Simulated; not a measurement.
Single-point calculation of TaAl7As8 (part 1 of 2)

TaAl7As8 (slab, 16 atoms in the cell), computed with DFT PBE, scalar-relativistic, plane waves, PAW, no spin polarisation.

The structure derives from an entry of the Crystallography Open Database. It belongs to a series of runs on one base structure; here: Ta in place of Al. Figures and captions count atoms from 1; the log counts them from 0 in places.

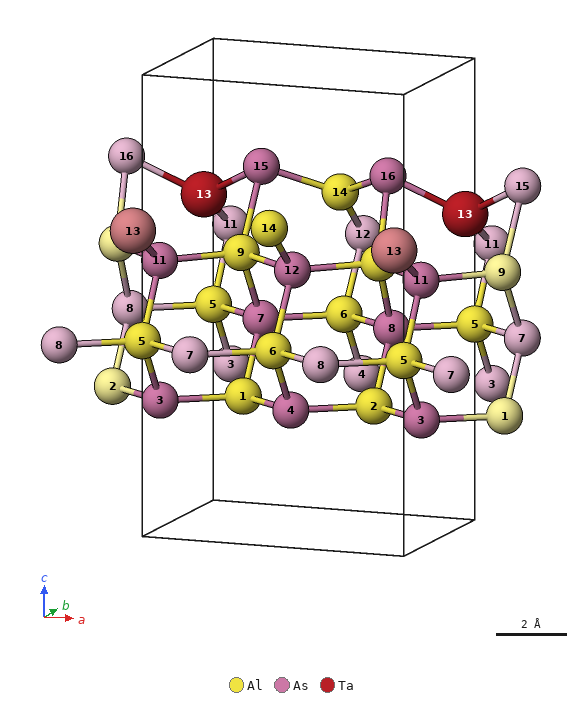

Fig. 1: The structure (ball-and-stick view of the cell of the calculation, with the vacuum cut short, seen slightly off an axis; neighbours outside the cell are drawn fainter; atoms are numbered from 1 in the order of the input).

**Input file**
```yaml
crystal:
  lattice:
    - [8.00558014, 0.0, 0.0]
    - [0.0, 5.6608, 0.0]
    - [0.0, 0.0, 24.0041850622]
  atoms:
    - { symbol: Al, position: [0.25, 0.5, 0.3749346198] }
    - { symbol: Al, position: [0.75, 0.5, 0.3749346198] }
    - { symbol: As, position: [0.0, 0.25, 0.3749346198] }
    - { symbol: As, position: [0.5, 0.25, 0.3749346198] }
    - { symbol: Al, position: [0.0, 0.0, 0.4583115399] }
    - { symbol: Al, position: [0.5, 0.0, 0.4583115399] }
    - { symbol: As, position: [0.25, 0.75, 0.4583115399] }
    - { symbol: As, position: [0.75, 0.75, 0.4583115399] }
    - { symbol: Al, position: [0.2366560482, 0.5193983121, 0.5482187137] }
    - { symbol: Al, position: [0.7633439518, 0.5193983121, 0.5482187137] }
    - { symbol: As, position: [0.0, 0.2430788078, 0.5450600261] }
    - { symbol: As, position: [0.5, 0.2739747509, 0.5440147038] }
    - { symbol: Ta, position: [0.0, -0.1332429137, 0.597827554] }
    - { symbol: Al, position: [0.5, -0.0523842267, 0.6090469723] }
    - { symbol: As, position: [0.2578061816, 0.7275669171, 0.6442016478] }
    - { symbol: As, position: [0.7421938184, 0.7275669171, 0.6442016478] }
basis:
  ecutwfc: 420.0
  fft_grid_basis: typed
kpoints:
  mp_grid: { grid: [8, 11, 1] }
hamiltonian:
  xc: pbe
  pseudopotentials: { kind: paw }
scf:
  occupations: { method: gaussian, width: 0.05 }
output:
  forces: true
  eigenvalues: true
  band_densities:
    - { e_range: [-2.1, -1.3] }
    - { e_range: [-1.3, -0.7] }
    - { e_range: [-0.7, -0.35] }
    - { e_range: [-0.35, 0.0] }
    - { e_range: [0.0, 0.35] }
    - { e_range: [0.35, 0.7] }
    - { e_range: [0.7, 1.3] }
    - { e_range: [1.3, 1.9] }
  band_residual_tolerance: 1.0e-05
  write_potential: true
  elf: true
  write_density: true
  volumetric_format: npy
efield:
  axis: 3
  dipole_correction: true
  ramp_width: 0.04
checkpoint:
  read: start.run
  write: ck
  compress: false
  write_wavefunctions: false
  write_every: 100000
```

Hardware: 4 threads of Arm Neoverse V2, 24 GiB of memory available, shared host.

Run as:
```bash
dft run input.yaml --threads 4 --pin off --max-ram 8847MiB --backend cpu --events-out ev --progress --plain --runs-dir out
```

**What the program printed**
```
Warning: checkpoint.read: spin treatment differs: saved collinear, current unpolarized; the saved charge density seeds this run and the saved magnetisation is not carried: this deck is unpolarised; the saved density holds an absolute magnetisation of 1.1e-4 μB; saved orbitals and DFT+U occupations are not carried; the saved PAW projector densities are carried summed over spin
Engine: dft, aarch64-unknown-linux-gnu
Pseudopotentials: kind: paw
Pseudopotential: Al, paw, valence charge 3, recommended cutoff 420 eV (normal), Al.paw
Pseudopotential: As, paw, valence charge 15, recommended cutoff 420 eV (normal), As.paw
Pseudopotential: Ta, paw, valence charge 13, recommended cutoff 420 eV (normal), Ta.paw
Functional definition: PBE
  parameter kappa = 0.804
  parameter beta = 0.06672455060314922
  exchange = pbe_x(kappa = kappa, mu = beta*pi^2/3)
  correlation = pbe_c(beta = beta)
Crystal: 16 atoms, lattice volume = 1087.821 Å³
Basis set: ecut = 420 eV, 21317 PW (Γ), exchange–correlation on 108×80×324 points (8 copies of the dense FFT grid, shifted against one another)
Bands: 93, of which v1, the nominal top of the filled ones, is band 77 counted from 1 (76 counted from 0)
Symmetry: 2 space group operations
Space group: Pm (ITA 6), of the structure as read, at distance tolerance 1.0e-4 Å
k-points: 30 of 88 (time reversal used)
Non-local potential: Al, projectors of the file, l = 0: 2, l = 1: 2, l = 2: 1
Non-local potential: As, projectors of the file, l = 0: 2, l = 1: 2, l = 2: 3, l = 3: 1
Non-local potential: Ta, projectors of the file, l = 0: 3, l = 1: 2, l = 2: 2, l = 3: 1
PAW form: soft (Blöchl's): semilocal exchange-correlation on the pseudo side does not see the compensation charge
PAW one-centre angular grid: Al, 110 points (default); XC on 64 Gauss nodes
PAW one-centre angular grid: As, 590 points (default); XC on 64 Gauss nodes
PAW one-centre angular grid: Ta, 590 points (default); XC on 64 Gauss nodes
Initial density: read from a saved state, or passed on in memory by an earlier SCF of this step, an earlier step, the calling program or the single point that the run made first
Initial wavefunctions: pseudopotential atomic-orbital guess
Functional: x = pbe(κ = 0.804, μ = 0.2195149727645171), c = pbe(β = 0.06672455060314922)
iter 1 solved again at ethr=8.80e-7 eV; its pass at ethr=3.10e-3 eV (dr2=1.35e-3 eV) is discarded
SCF iter   1: F=—  HF=-52543.663571 eV  |F-HF|=—  |Δ(HF+E_count)|=         —  Δρ=4.55e-5  dr2=4.21e-5  ethr=8.80e-7  p=-0.089 e·Å  D=-1.49e-2 V/Å  ΔV_dip=0.36 eV  dr2_dipole=4.68e-6  V_vac-E_F(+/−)=4.54/4.18 eV  ⟨swp⟩=4.1  Hψ=19207  notcnv=0
efield: sawtooth ramp at fractional position 0.9800 (handed on by an earlier solve), width 0.0400; the density the first Hamiltonian is built on has a dipole p = -0.089 e·Å; the dipole correction subtracts the counter field D = -1.49e-2 V/Å, which shifts the + side's vacuum level by +0.36 eV against the − side's; the planar-averaged density in the ramp window peaks in size at 4.7e-7 e/Å³
preconditioner: auto → Resta (q_TF=auto, 1.970 Å⁻¹)  ε∞=2.7  [insulator: Δε(μ)=0.174 eV  Ē_g=7.068 eV  σ=0.050 eV  W_gap=0.99  n_scr=140 (ndim 8)  ℏωp=9.1 eV  f_vac=0.600  D(μ)=0.04/eV (n_scr^D=0)  ε∞_Penn≈2.7  vacuum switching on, ρ_ref=3.6e-3 e/Å³]
SCF iter   2: F=—  HF=-52543.663845 eV  |F-HF|=—  |Δ(HF+E_count)|=   2.73e-4  Δρ=2.46e-5  dr2=5.23e-5  ethr=2.73e-8  p=-0.091 e·Å  D=-1.51e-2 V/Å  ΔV_dip=0.36 eV  dr2_dipole=2.21e-5  V_vac-E_F(+/−)=4.54/4.18 eV  ⟨swp⟩=2.0  Hψ=3443  notcnv=0
SCF iter   3: F=—  HF=-52543.663844 eV  |F-HF|=—  |Δ(HF+E_count)|=   7.87e-7  Δρ=2.14e-5  dr2=5.23e-5  ethr=2.73e-8  p=-0.089 e·Å  D=-1.48e-2 V/Å  ΔV_dip=0.36 eV  dr2_dipole=1.74e-5  V_vac-E_F(+/−)=4.54/4.18 eV  ⟨swp⟩=2.0  Hψ=3158  notcnv=0
SCF iter   4: F=—  HF=-52543.663840 eV  |F-HF|=—  |Δ(HF+E_count)|=   3.64e-6  Δρ=1.03e-5  dr2=3.85e-6  ethr=2.73e-8  p=-0.090 e·Å  D=-1.49e-2 V/Å  ΔV_dip=0.36 eV  dr2_dipole=7.25e-7  V_vac-E_F(+/−)=4.54/4.18 eV  ⟨swp⟩=2.0  Hψ=2820  notcnv=0
SCF iter   5: F=—  HF=-52543.663840 eV  |F-HF|=—  |Δ(HF+E_count)|=   4.02e-7  Δρ=3.83e-6  dr2=2.74e-7  ethr=2.50e-9  p=-0.090 e·Å  D=-1.49e-2 V/Å  ΔV_dip=0.36 eV  dr2_dipole=3.62e-8  V_vac-E_F(+/−)=4.54/4.18 eV  ⟨swp⟩=2.0  Hψ=2959  notcnv=0
SCF iter   6: F=-52543.663840 eV  HF=-52543.663840 eV  |F-HF|=1.35e-8  |Δ(HF+E_count)|=   4.05e-8  Δρ=1.17e-6  dr2=1.92e-8  ethr=6.49e-11  p=-0.090 e·Å  D=-1.49e-2 V/Å  ΔV_dip=0.36 eV  dr2_dipole=1.35e-10  V_vac-E_F(+/−)=4.54/4.18 eV  ⟨swp⟩=23.4  Hψ=21876  notcnv=0
SCF 1 converged in 6 iterations: F = -52543.663840 eV  dr2 = 1.92e-8
  greatest PAW one-centre occupation: 0.999 electrons in one spin orbital (limit 2), on the Ta atom at site 12 (counted from 0), in its partial waves of l = 0
```

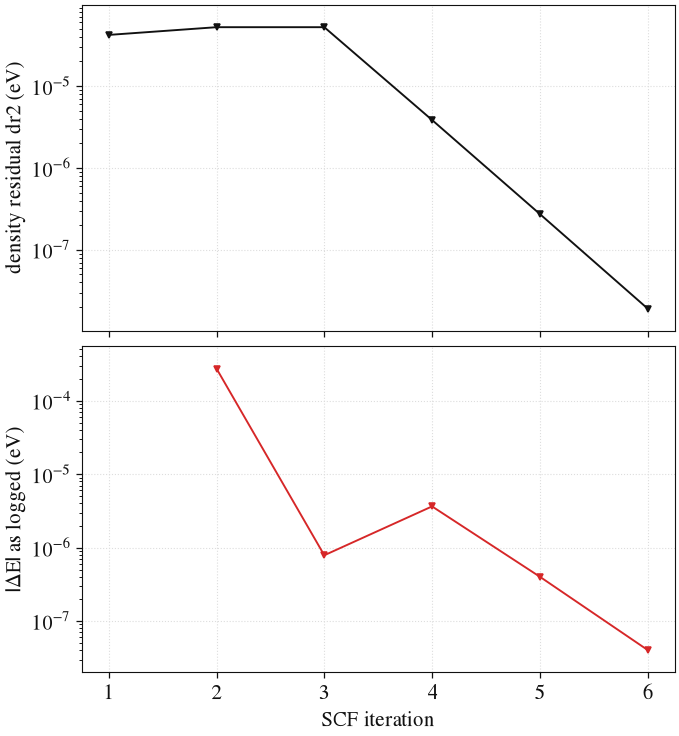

Fig. 2: Convergence of the self-consistent field: density residual dr2 and size of the energy change against the SCF iteration. The residual falls almost steadily, with no more than small rises.

```
NSCF: frozen V_eff on 24 k-points
efield: sawtooth ramp at fractional position 0.9800 (kept from the solve that this one continues, or follows in the run), width 0.0400; the density the first Hamiltonian is built on has a dipole p = -0.090 e·Å; the dipole correction subtracts the counter field D = -1.49e-2 V/Å, which shifts the + side's vacuum level by +0.36 eV against the − side's; the planar-averaged density in the ramp window peaks in size at 4.7e-7 e/Å³
WARN: The output density's exchange-correlation potential varies sharply where the density is thin. Do not read a vacuum level from v_tot or v_xc, or from such a field of the output density. On a cell that repeats whose density bears no net charge and no dipole along the vacuum's axis use v_es (v_loc + v_h of the components); under efield.dipole_correction with no amplitude use v_es + v_field, which holds any external_charges[].barrier, or the levels of the report's work_function block, which leave it out; under a non-zero efield.amplitude the vacuum is tilted and has no level; on a cell that repeats and bears such a dipole with no correction it is tilted too, and efield.dipole_correction with no amplitude gives each side of its ramp a level where efield: is served; in a cell that repeats whose density bears a net charge (total_charge, or a fill off its count) it is curved and has none; of a slab under crystal.periodic whose density bears no net charge use v_es, which has a level on each side, short of where the two are joined; of another it falls or rises all the way out and has none; of a slab beside external_charges read slab_vacuum_level instead, which it has where they leave it neutral. The grid or the basis barely resolves most such structure, and the values can differ between equally converged runs; as a rule a tighter scf.convergence.dr2_threshold does not remove it. Where the density itself ripples (under the LDA too) a higher basis.ecutwfc lessens it. The files hold the spikes' plane waves up to the density's cutoff. Files: v_tot_of_output_density and the like, and their columns of v_z.tsv (output.write_potential); v_xc_of_output_density and the like, and their columns of v_comp_z.tsv (output.write_potential_components). Measured: with its Gaussian average of σ = 0.25 Å subtracted twice, the exchange-correlation potential is over 0.1 eV at 149 of the grid points where the equally averaged density (valence and model cores) is under 1e-3 e/Å³, and 0.239 eV at the most among them, at an averaged density of 9.6e-4 e/Å³. The input density's (outcome.potential() and, of a run that writes arrays, v_tot and v_xc) is over 0.1 eV, so measured, at 149 points of its own thin density, 0.239 eV at the most. See output.write_potential in the manual, Limitations
SCF converged after 6 iterations
Free energy (F): -52543.663840 eV
Harris-Foulkes:  -52543.663840 eV  (|F-HF|=1.35e-8)
Internal energy: -52543.663790 eV  (E = F + TS)
E sigma→0 (E₀):  -52543.663815 eV
Entropy (-TS):   -0.000050 eV (-0.003 meV/atom)
Fermi energy:    -0.307910 eV
Dipole field:    D = -0.014935 V/Å  (p = -0.089786 e·Å, saw-weighted, corrected)
Work function:   Φ+ = 4.5381 eV   Φ− = 4.1796 eV
Levels:          The Fermi level and band energies are counted from a zero that moves with the ramp; work functions are not
--- Per-component energies (eV) ---
  E_band       = -3524.674194
  E_kinetic    = 1338.803614
  E_local      = -100636.233252  (includes V_loc(G=0)·N_el)
  E_nonlocal   = -5277.036301
  E_hartree    = 50179.675647
  E_xc         = -1121.149399
  E_vxc        = -1028.121132  (∫ρ·V_xc dr)
  E_paw        = -26349.258044  (= ΣΔE_a)
  E_vpaw       = 1718.000140  (= ΣTr[D̂ρ^β])
  E_aug_tail   = 0.000203  (compensation charges beyond the density's cutoff)
  E_efield     = 0.000670  (sawtooth field / dipole correction)
  E_vefield    = 0.556041  (∫n·V_field dr)
  E_ewald      = 29321.533071
  E_smearing   = -0.000050  (= −TS)
  E_closure    = -0.000000  (closes the sum)
  Σ components = -52543.663840   (vs F -52543.663840, Δ=0.00e0)
```

The run behind this (16 atoms in its input) took 3.6 min (wall time) on 4 threads of Arm Neoverse V2. The machine was shared, so the time is rough. The program was a development build.
